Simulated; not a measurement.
# KC4: a trial structure relaxed, part 2 of 3

The task: take a trial cell of KC4 to zero force and stress.

DFT PBE, scalar-relativistic, plane waves, PAW. Earlier steps stand in the parts before.

## Step 4: Relaxation on the finer mesh

Input file input.yaml:

```yaml
crystal:
  lattice:
    - [-2.77599174, 2.77599174, 2.77599174]
    - [2.77599174, -2.77599174, 2.77599174]
    - [2.77599174, 2.77599174, -2.77599174]
  atoms:
    - { symbol: K, position: [0.0, 0.0, 0.0] }
    - { symbol: C, position: [0.0, 0.0, 0.5] }
    - { symbol: C, position: [0.0, 0.5, 0.0] }
    - { symbol: C, position: [0.5, 0.0, 0.0] }
    - { symbol: C, position: [0.5, 0.5, 0.5] }
basis:
  ecutwfc: 420
kpoints:
  mp_grid: { grid: [10, 10, 10] }
hamiltonian:
  xc: pbe
scf:
  occupations: { method: gaussian, width: 0.1 }
output:
  forces: true
  stress: true
  eigenvalues: true
  write_density: true
  write_potential: true
  elf: true
  volumetric_format: npy
relax:
  adjacent_minimum: "off"
  f_tol: 0.01
  max_steps: 80
  cell: { stress_tol: 0.05 }
```

The run is started by

```console
$ dft run input.yaml --threads 1 --pin off --max-ram 2048MiB --backend cpu --events-out ev --progress --plain --runs-dir out
```

The program printed:

```text
Warning: RAYON_NUM_THREADS=1 ignored (pool sized by the plan → 1); use --threads N
Engine: dft, aarch64-unknown-linux-gnu
Pseudopotentials: kind: paw
Pseudopotential: K, paw, valence charge 9, recommended cutoff 420 eV (normal), K.paw
Pseudopotential: C, paw, valence charge 4, recommended cutoff 420 eV (normal), C.paw
Functional definition: PBE
  parameter kappa = 0.804
  parameter beta = 0.06672455060314922
  exchange = pbe_x(kappa = kappa, mu = beta*pi^2/3)
  correlation = pbe_c(beta = beta)
Crystal: 5 atoms, lattice volume = 85.569 Å³
Basis set: ecut = 420 eV, 1721 PW (Γ), exchange–correlation on 72×72×72 points (8 copies of the dense FFT grid, shifted against one another)
Bands: 18, of which v1, the nominal top of the filled ones, is band 13 counted from 1 (12 counted from 0)
Symmetry: 48 space group operations
Space group: Im-3m (ITA 229), of the structure as read, at distance tolerance 4.4e-5 Å
k-points: 47 of 1000
Non-local potential: K, projectors of the file, l = 0: 3, l = 1: 2, l = 2: 2
Non-local potential: C, projectors of the file, l = 0: 2, l = 1: 2, l = 2: 1
PAW form: soft (Blöchl's): semilocal exchange-correlation on the pseudo side does not see the compensation charge
PAW one-centre angular grid: K, 110 points (default); XC on 64 Gauss nodes
PAW one-centre angular grid: C, 110 points (default); XC on 64 Gauss nodes
Initial density: superposition of atomic densities (neutral atoms: chi_scale 0, normalization atom), corrected by the library's trained network
Initial wavefunctions: pseudopotential atomic-orbital guess
Functional: x = pbe(κ = 0.804, μ = 0.2195149727645171), c = pbe(β = 0.06672455060314922)
SCF iter   1: F=—  HF=-2515.940152 eV  |F-HF|=—  |Δ(HF+E_count)|=         —  Δρ=5.43e-3  dr2=2.97e-2  ethr=1.77e-3  ⟨swp⟩=5.9  Hψ=4315  notcnv=0
preconditioner: auto → LDOS  [metal: Δε(μ)=0.002 eV  Ē_g=7.544 eV  σ=0.100 eV  W_gap=0.01  n_scr=12 (ndim 8)  ℏωp=19.3 eV  f_vac=0.010  D(μ)=8.27/eV (n_scr^D=86)  β→1.0]
SCF iter   2: F=—  HF=-2515.935289 eV  |F-HF|=—  |Δ(HF+E_count)|=   4.86e-3  Δρ=2.43e-3  dr2=5.83e-3  ethr=1.19e-4  ⟨swp⟩=2.0  Hψ=1768  notcnv=0
preconditioner: auto → Kerker (q_TF=auto, 2.222 Å⁻¹)  [metal: Δε(μ)=0.000 eV  Ē_g=7.558 eV  σ=0.100 eV  W_gap=0.00  n_scr=12 (ndim 8)  ℏωp=19.3 eV  f_vac=0.004  D(μ)=8.13/eV (n_scr^D=86)  β→0.5]
SCF iter   3: F=—  HF=-2515.934259 eV  |F-HF|=—  |Δ(HF+E_count)|=   1.03e-3  Δρ=1.20e-3  dr2=8.27e-4  ethr=2.33e-5  ⟨swp⟩=2.5  Hψ=1445  notcnv=0
SCF iter   4: F=—  HF=-2515.934277 eV  |F-HF|=—  |Δ(HF+E_count)|=   1.76e-5  Δρ=2.45e-4  dr2=5.71e-5  ethr=3.31e-6  ⟨swp⟩=1.8  Hψ=1261  notcnv=0
SCF iter   5: F=—  HF=-2515.934278 eV  |F-HF|=—  |Δ(HF+E_count)|=   1.17e-6  Δρ=3.82e-5  dr2=1.81e-6  ethr=2.29e-7  ⟨swp⟩=2.2  Hψ=1397  notcnv=0
SCF iter   6: F=—  HF=-2515.934280 eV  |F-HF|=—  |Δ(HF+E_count)|=   1.48e-6  Δρ=9.35e-6  dr2=1.14e-7  ethr=7.25e-9  ⟨swp⟩=2.9  Hψ=1482  notcnv=0
SCF iter   7: F=-2515.934280 eV  HF=-2515.934280 eV  |F-HF|=1.39e-8  |Δ(HF+E_count)|=   2.14e-7  Δρ=2.35e-6  dr2=5.98e-9  ethr=4.00e-10  ⟨swp⟩=8.1  Hψ=4705  notcnv=0
SCF 1 converged in 7 iterations: F = -2515.934280 eV  dr2 = 5.98e-9
relax step   1: F+E_penalty+E_count = -2515.93427999 eV  Δ(F+E_penalty+E_count) = +0.000e0 eV  max|allowed force component| = 1.157e-29 eV/Å  Δτ_max = 0.0000 Å  P = -2.488 GPa  Ω = 85.569 Å³  (7 SCF iters, dr2 threshold 1.00e-7 eV, accepted)
Crystal: 5 atoms, lattice volume = 81.278 Å³
Basis set: ecut = 420 eV, 1553 PW (Γ), exchange–correlation on 72×72×72 points (8 copies of the dense FFT grid, shifted against one another)
Initial density: handed on by an earlier stage of this run
Initial wavefunctions: those handed on with the density
iter 1 solved again at ethr=3.01e-6 eV; its pass at ethr=3.10e-3 eV (dr2=7.53e-4 eV) is discarded
SCF iter   1: F=—  HF=-2515.991158 eV  |F-HF|=—  |Δ(HF+E_count)|=         —  Δρ=1.02e-3  dr2=7.71e-4  ethr=3.01e-6  ⟨swp⟩=1.7  Hψ=5452  notcnv=0
preconditioner: auto → Kerker (q_TF=auto, 2.242 Å⁻¹)  [metal: Δε(μ)=0.015 eV  Ē_g=7.759 eV  σ=0.100 eV  W_gap=0.08  n_scr=12 (ndim 8)  ℏωp=19.8 eV  f_vac=0.000  D(μ)=7.80/eV (n_scr^D=86)]
SCF iter   2: F=—  HF=-2515.991223 eV  |F-HF|=—  |Δ(HF+E_count)|=   6.55e-5  Δρ=6.14e-4  dr2=3.51e-4  ethr=3.01e-6  ⟨swp⟩=1.0  Hψ=846  notcnv=0
SCF iter   3: F=—  HF=-2515.991334 eV  |F-HF|=—  |Δ(HF+E_count)|=   1.11e-4  Δρ=1.54e-4  dr2=3.05e-5  ethr=1.40e-6  ⟨swp⟩=2.8  Hψ=1521  notcnv=0
SCF iter   4: F=—  HF=-2515.991368 eV  |F-HF|=—  |Δ(HF+E_count)|=   3.41e-5  Δρ=3.94e-5  dr2=1.09e-6  ethr=1.22e-7  ⟨swp⟩=2.1  Hψ=1269  notcnv=0
iter 5 did not close the SCF: its close was put off for the readings that it lacked (scf_convergence_deferred on its scf_iter line)
SCF iter   5: F=-2515.991372 eV  HF=-2515.991372 eV  |F-HF|=2.11e-7  |Δ(HF+E_count)|=   3.79e-6  Δρ=8.16e-6  dr2=4.13e-8  ethr=4.35e-9  ⟨swp⟩=2.0  Hψ=1410  notcnv=0
SCF iter   6: F=-2515.991372 eV  HF=-2515.991372 eV  |F-HF|=5.56e-9  |Δ(HF+E_count)|=   2.42e-7  Δρ=1.38e-6  dr2=9.23e-10  ethr=1.65e-10  ⟨swp⟩=5.0  Hψ=4821  notcnv=0
SCF 2 converged in 6 iterations: F = -2515.991372 eV  dr2 = 9.23e-10
relax step   2: F+E_penalty+E_count = -2515.99137235 eV  Δ(F+E_penalty+E_count) = -5.709e-2 eV  max|allowed force component| = 1.841e-29 eV/Å  Δτ_max = 0.0000 Å  P = -1.262 GPa  Ω = 81.278 Å³  energy of the carried Pulay correction = +6.301e-3 eV  (6 SCF iters, dr2 threshold 5.00e-7 eV, accepted)
Crystal: 5 atoms, lattice volume = 77.290 Å³
Basis set: ecut = 420 eV, 1505 PW (Γ), exchange–correlation on 72×72×72 points (8 copies of the dense FFT grid, shifted against one another)
iter 1 solved again at ethr=3.92e-6 eV; its pass at ethr=3.10e-3 eV (dr2=9.80e-4 eV) is discarded
SCF iter   1: F=—  HF=-2516.011820 eV  |F-HF|=—  |Δ(HF+E_count)|=         —  Δρ=1.21e-3  dr2=9.06e-4  ethr=3.92e-6  ⟨swp⟩=1.6  Hψ=5356  notcnv=0
preconditioner: auto → Kerker (q_TF=auto, 2.260 Å⁻¹)  [metal: Δε(μ)=0.007 eV  Ē_g=7.885 eV  σ=0.100 eV  W_gap=0.04  n_scr=12 (ndim 8)  ℏωp=20.3 eV  f_vac=0.000  D(μ)=7.03/eV (n_scr^D=86)]
SCF iter   2: F=—  HF=-2516.011853 eV  |F-HF|=—  |Δ(HF+E_count)|=   3.29e-5  Δρ=6.76e-4  dr2=3.46e-4  ethr=3.62e-6  ⟨swp⟩=1.0  Hψ=846  notcnv=0
SCF iter   3: F=—  HF=-2516.011969 eV  |F-HF|=—  |Δ(HF+E_count)|=   1.16e-4  Δρ=1.74e-4  dr2=3.84e-5  ethr=1.39e-6  ⟨swp⟩=2.8  Hψ=1445  notcnv=0
SCF iter   4: F=—  HF=-2516.012009 eV  |F-HF|=—  |Δ(HF+E_count)|=   4.01e-5  Δρ=4.09e-5  dr2=1.16e-6  ethr=1.54e-7  ⟨swp⟩=2.1  Hψ=1275  notcnv=0
iter 5 did not close the SCF: its close was put off for the readings that it lacked (scf_convergence_deferred on its scf_iter line)
SCF iter   5: F=-2516.012013 eV  HF=-2516.012012 eV  |F-HF|=1.81e-7  |Δ(HF+E_count)|=   3.49e-6  Δρ=8.28e-6  dr2=3.80e-8  ethr=4.64e-9  ⟨swp⟩=2.0  Hψ=1359  notcnv=0
SCF iter   6: F=-2516.012013 eV  HF=-2516.012013 eV  |F-HF|=5.46e-9  |Δ(HF+E_count)|=   2.06e-7  Δρ=1.54e-6  dr2=1.09e-9  ethr=1.52e-10  ⟨swp⟩=5.0  Hψ=4825  notcnv=0
SCF 3 converged in 6 iterations: F = -2516.012013 eV  dr2 = 1.09e-9
relax step   3: F+E_penalty+E_count = -2516.01201269 eV  Δ(F+E_penalty+E_count) = -2.064e-2 eV  max|allowed force component| = 1.967e-29 eV/Å  Δτ_max = 0.0000 Å  P = +0.152 GPa  Ω = 77.290 Å³  energy of the carried Pulay correction = +1.246e-2 eV  (6 SCF iters, dr2 threshold 5.00e-7 eV, accepted)
[... 12 lines left out ...]
relax step   4: F+E_penalty+E_count = -2516.01154778 eV  Δ(F+E_penalty+E_count) = +4.649e-4 eV  max|allowed force component| = 1.413e-30 eV/Å  Δτ_max = 0.0000 Å  P = -0.009 GPa  Ω = 77.700 Å³  energy of the carried Pulay correction = +1.181e-2 eV  (6 SCF iters, accepted)
[... 12 lines left out ...]
relax step   5: F+E_penalty+E_count = -2516.00433931 eV  Δ(F+E_penalty+E_count) = +7.208e-3 eV  max|allowed force component| = 2.327e-30 eV/Å  Δτ_max = 0.0000 Å  P = -0.184 GPa  Ω = 77.700 Å³  stress off target by 1.84e-1 GPa  SCF on the basis re-selected at this cell (its energy is not comparable with the rows above)  (6 SCF iters)
[... 13 lines left out ...]
relax step   6: F+E_penalty+E_count = -2516.00526110 eV  Δ(F+E_penalty+E_count) = -9.218e-4 eV  max|allowed force component| = 1.362e-29 eV/Å  Δτ_max = 0.0000 Å  P = +0.001 GPa  Ω = 77.231 Å³  energy of the carried Pulay correction = +6.538e-4 eV  (6 SCF iters, accepted)
iter 1 solved again at ethr=6.45e-7 eV; its pass at ethr=3.10e-3 eV (dr2=1.61e-4 eV) is discarded
SCF iter   1: F=—  HF=-2516.004654 eV  |F-HF|=—  |Δ(HF+E_count)|=         —  Δρ=1.70e-5  dr2=3.88e-8  ethr=6.45e-7  ⟨swp⟩=2.8  Hψ=6249  notcnv=0
eigensolver tolerance schedule: the retry pair's looser diagonalisation over-reported the residual by 4155.23 of it (diagonalisation noise at 6.39 of the residual, at the tolerance the schedule requests for it); recorded, not acted on — ethr = c·dr2/N_el stays at c = 1.0e-1
preconditioner: auto → Kerker (q_TF=auto, 2.261 Å⁻¹)  [metal: Δε(μ)=0.008 eV  Ē_g=7.894 eV  σ=0.100 eV  W_gap=0.05  n_scr=12 (ndim 8)  ℏωp=20.3 eV  f_vac=0.000  D(μ)=7.04/eV (n_scr^D=86)]
SCF iter   2: F=—  HF=-2516.004661 eV  |F-HF|=—  |Δ(HF+E_count)|=   7.17e-6  Δρ=8.98e-6  dr2=9.04e-9  ethr=1.55e-10  ⟨swp⟩=2.5  Hψ=1536  notcnv=0
SCF iter   3: F=—  HF=-2516.004661 eV  |F-HF|=—  |Δ(HF+E_count)|=   5.24e-8  Δρ=1.24e-6  dr2=2.74e-10  ethr=3.62e-11  ⟨swp⟩=2.0  Hψ=1413  notcnv=0
iter 4 did not close the SCF: its close was put off for the readings that it lacked (scf_convergence_deferred on its scf_iter line)
SCF iter   4: F=-2516.004661 eV  HF=-2516.004661 eV  |F-HF|=1.86e-11  |Δ(HF+E_count)|=  7.15e-10  Δρ=3.60e-7  dr2=3.86e-11  ethr=1.10e-12  ⟨swp⟩=2.4  Hψ=1469  notcnv=0
iter 5 did not close the SCF: its close was put off for the readings that it lacked (scf_convergence_deferred on its scf_iter line)
SCF iter   5: F=-2516.004661 eV  HF=-2516.004661 eV  |F-HF|=0.00e0  |Δ(HF+E_count)|=  2.68e-11  Δρ=3.46e-8  dr2=6.30e-13  ethr=1.00e-12  ⟨swp⟩=1.0  Hψ=846  notcnv=0
SCF iter   6: F=-2516.004661 eV  HF=-2516.004661 eV  |F-HF|=4.55e-13  |Δ(HF+E_count)|=  9.09e-13  Δρ=7.89e-9  dr2=6.02e-14  ethr=1.00e-12  ⟨swp⟩=3.0  Hψ=3033  notcnv=0
SCF 7 converged in 6 iterations: F = -2516.004661 eV  dr2 = 6.02e-14
relax step   7: F+E_penalty+E_count = -2516.00466085 eV  Δ(F+E_penalty+E_count) = +6.003e-4 eV  max|allowed force component| = 1.252e-29 eV/Å  Δτ_max = 0.0000 Å  P = -0.006 GPa  Ω = 77.231 Å³  stress off target by 6.37e-3 GPa  SCF on the basis re-selected at this cell (its energy is not comparable with the rows above)  (6 SCF iters)
basis re-selected at this cell: Δ(F+E_penalty+E_count) = +6.003e-4 eV, ΔP = -0.008 GPa vs the last step (what re-selecting the basis moved, of the pressure what is left beyond the Pulay correction that the steps carried, after the strain that the cell walked since its last selection, with what the two solves' SCF thresholds leave and, on support functions, any second-order correction that the steps lacked; it is no measure of the basis error at this ecutwfc). This SCF's stress stands 6.37e-3 GPa from its target on what of the cell is left free (relax.cell.stress_tol is 5.00e-2 GPa) and its largest allowed force component is 1.25e-29 eV/Å (relax.f_tol is 1.00e-2 eV/Å): within both
SCF converged after 6 iterations
Free energy (F): -2516.004661 eV
Harris-Foulkes:  -2516.004661 eV  (|F-HF|=4.55e-13)
Internal energy: -2515.969461 eV  (E = F + TS)
E sigma→0 (E₀):  -2515.987061 eV
Entropy (-TS):   -0.035200 eV (-7.040 meV/atom)
Fermi energy:    3.360250 eV
--- Per-component energies (eV) ---
  E_band       = -120.459310
  E_kinetic    = 552.955669
  E_local      = -981.496426  (includes V_loc(G=0)·N_el)
  E_nonlocal   = 129.904184
  E_hartree    = 302.537666
  E_xc         = -310.826954
  E_vxc        = -380.860497  (∫ρ·V_xc dr)
  E_paw        = -1171.191772  (= ΣΔE_a)
  E_vpaw       = -46.037571  (= ΣTr[D̂ρ^β])
  E_aug_tail   = 0.000002  (compensation charges beyond the density's cutoff)
  E_ewald      = -1037.851830
  E_smearing   = -0.035200  (= −TS)
  E_closure    = -0.000000  (closes the sum)
  Σ components = -2516.004661   (vs F -2516.004661, Δ=0.00e0)
--- Forces (eV/Å), atoms counted from 1 ---
  atom   1  K     -0.00000000     0.00000000    -0.00000000
  atom   2  C      0.00000000     0.00000000    -0.00000000
  atom   3  C      0.00000000    -0.00000000     0.00000000
  atom   4  C      0.00000000    -0.00000000    -0.00000000
  atom   5  C      0.00000000    -0.00000000     0.00000000
  max |Σ_I F_I| component: 1.79e-29 eV/Å
--- Stress (GPa, compression-positive) ---
       -0.006374       0.000000       0.000000
       -0.000000      -0.006374      -0.000000
       -0.000000       0.000000      -0.006374
  P = ⅓ Tr σ = -0.0064 GPa (-0.064 kbar)
--- Band table (eV; the first three rows and the last of 47) ---
  k-point 0: bands = ["-24.9080", "-9.0726", "-9.0726", "-9.0726", "-7.1537", "-4.2017", "-4.2017", "-4.2017", "1.8886", "1.8886", "1.8886", "3.4392", "3.4392", "3.4392", "6.1801", "6.1801", "6.1801", "6.4309"]
  k-point 1: bands = ["-24.9068", "-9.1867", "-9.1052", "-9.0705", "-6.9848", "-4.2383", "-4.2002", "-4.1033", "1.8930", "1.9055", "2.0370", "3.2956", "3.4284", "3.4410", "5.9737", "6.0298", "6.1367", "6.3076"]
  k-point 2: bands = ["-24.9037", "-9.4256", "-9.1866", "-9.0650", "-6.6014", "-4.3298", "-4.1880", "-3.8400", "1.9025", "1.9563", "2.4580", "2.9581", "3.4008", "3.4252", "5.4335", "5.6590", "5.7954", "6.2554"]
  k-point 46: bands = ["-24.8856", "-9.7370", "-9.7370", "-9.7370", "-3.7784", "-3.7784", "-3.7784", "-2.3254", "0.0435", "0.0435", "1.3614", "2.1277", "2.1277", "2.1277", "5.9480", "5.9480", "5.9480", "6.7449"]
--- Relaxed structure (5 steps of the walk, 5 accepted, 2 SCFs on fresh bases) ---
  F+E_penalty+E_count = -2516.00466085 eV   max|allowed force component| = 1.252e-29 eV/Å   (the final SCF, on the basis selected at the relaxed cell)
  cell:  # Å, volume = 77.2314 Å³
    - [-2.682735752943536, 2.682735752943536, 2.682735752943536]
    - [2.682735752943536, -2.682735752943536, 2.682735752943536]
    - [2.682735752943536, 2.682735752943536, -2.682735752943536]
  atoms:
    - { symbol: K, position: [9.250411503443482e-35, -3.0988878536534853e-34, -3.5151563713087558e-34] }
    - { symbol: C, position: [0.0, 0.0, 0.49999999999999994] }
    - { symbol: C, position: [0.0, 0.49999999999999994, 0.0] }
    - { symbol: C, position: [0.49999999999999994, 0.0, 0.0] }
    - { symbol: C, position: [0.49999999999999994, 0.49999999999999994, 0.49999999999999994] }
```

Run time: 31 s. Hardware: 1 thread of Arm Neoverse V1, shared host; peak memory 0.38 GiB.

Step by step:

```
step  energy from step 1 (eV/cell)  largest force component (eV/Å)  pressure (GPa)  volume (Å³)
   1                        0.0000                          0.0000           -2.49        85.57
   2                       -0.0571                          0.0000           -1.26        81.28
   3                       -0.0777                          0.0000            0.15        77.29
   4                       -0.0773                          0.0000           -0.01        77.70
   5                       -0.0701                          0.0000           -0.18        77.70
   6                       -0.0710                          0.0000            0.00        77.23
   7                       -0.0704                          0.0000           -0.01        77.23
```

Step 1 is the start. Steps 5, 7 each repeat the geometry before them on a plane-wave basis chosen anew, so the energy can jump there without any move.

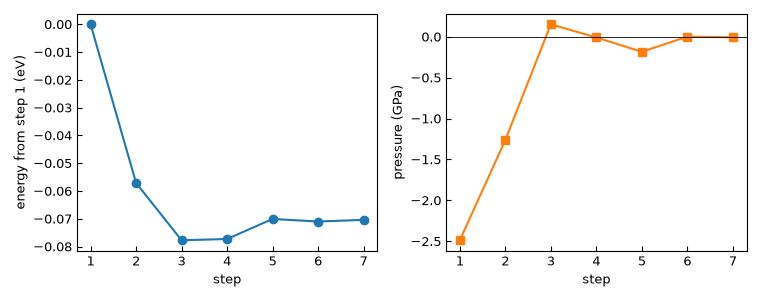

Energy and pressure along the relaxation.

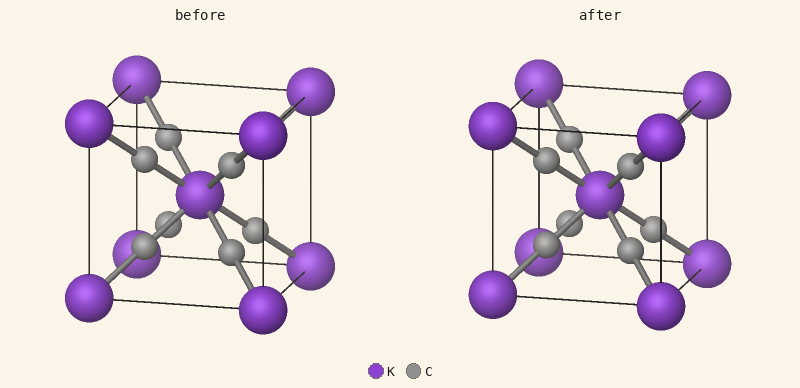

The structure before (left) and after (right) the relaxation, drawn at the same scale.

Lengths and angles in the start's conventional setting:

|  | before | after | change |
| --- | --- | --- | --- |
| a (Å) | 5.552 | 5.365 | -3.4 % |
| b (Å) | 5.552 | 5.365 | -3.4 % |
| c (Å) | 5.552 | 5.365 | -3.4 % |
| volume (Å³/atom) | 17.11 | 15.45 | -9.7 % |
| shortest distance (Å) | 2.404 | 2.323 | -3.4 % |
| space group (0.01 Å) | Im-3m | Im-3m | same |

The run keeps the 48 symmetry operations of the start, so it could not have lowered the symmetry.

The maps below are laid out on this run's own conventional cell (a, b, c = 5.365, 5.365, 5.365 Å).

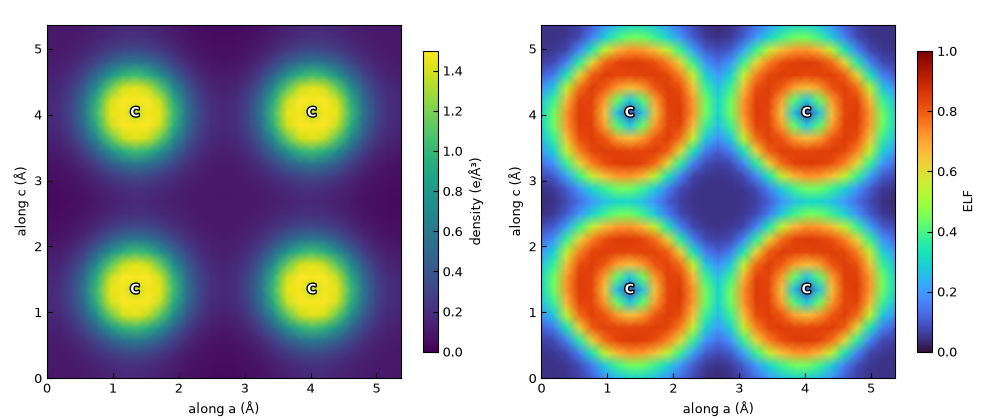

Density (left) and ELF (right) in a lattice plane of the grid's cell (edges 5.37 and 5.37 Å, at 0.250 of the third edge), which holds C. Only atoms in the plane are labelled. Both are smooth fields of the valence electrons: close to the nuclei they are not physical.

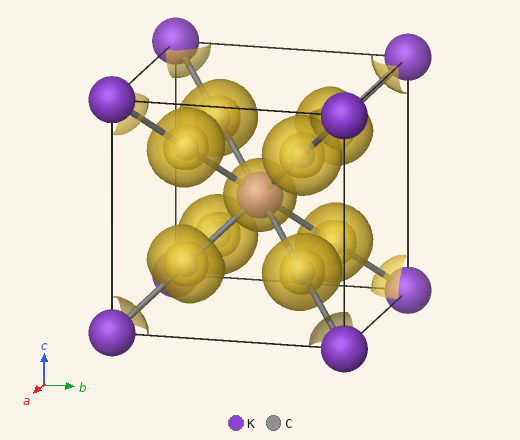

Surface of ELF = 0.79, drawn in one cell.

Outside the cores ELF peaks at 0.85 in the shell around C, 0.8 Å from C.

(Continued in part 3 of 3.)
